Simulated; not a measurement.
# Monte Carlo for the magnet FeO

Wuestite (FeO) (space group Fm3̄m, No. 225), a = 4.311 Å. Exchange couplings were calculated with the PBEsol+U functional (a plane-wave cutoff of 420 eV and 12 × 12 × 6 k-points for the magnetic cell of 4 atoms), with U = 4.5 eV on Fe d, in the antiferromagnetic state. A classical Heisenberg model with these couplings (pairs out to 4.3 Å, 512 spins in a periodic cell) was then sampled by Monte Carlo. The order parameter is 1 when all spins follow the pattern of the state that the couplings come from.

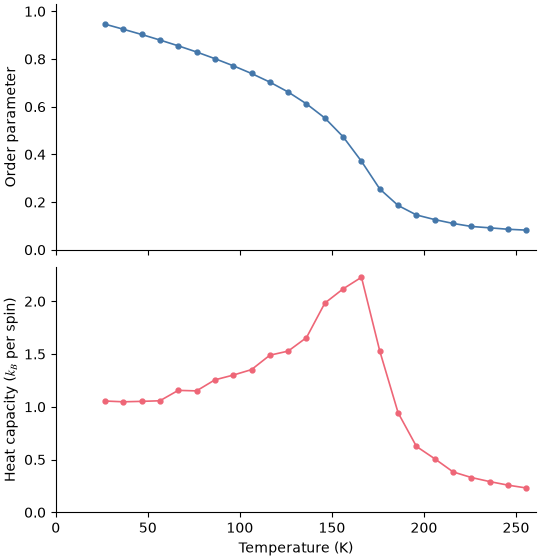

## Questions

1. At what temperature does the order melt in this model?
2. Mean-field theory with the same couplings gives 222 K. How far is that from the simulation, and why?

## Answers

1. The heat capacity is highest at 166 K, and the order parameter falls through one half at 153 K.
2. It lies 34 % above the peak. Mean-field theory leaves out fluctuations; the small cell also moves the peak down by a few per cent.

Above the transition the order parameter doesn't drop to zero, because the cell holds only 512 spins. In experiment too, the crystal is an antiferromagnet.

Run time: 48 min on 4 threads of Intel Xeon 6975P-C (Granite Rapids), shared host (SCF, exchange couplings and bands, from a saved state, PBEsol+U, spin-polarised, FeO, 4 atoms, k-mesh 12×12×6, cutoff 420 eV). The earlier runs whose files it reads are not counted.
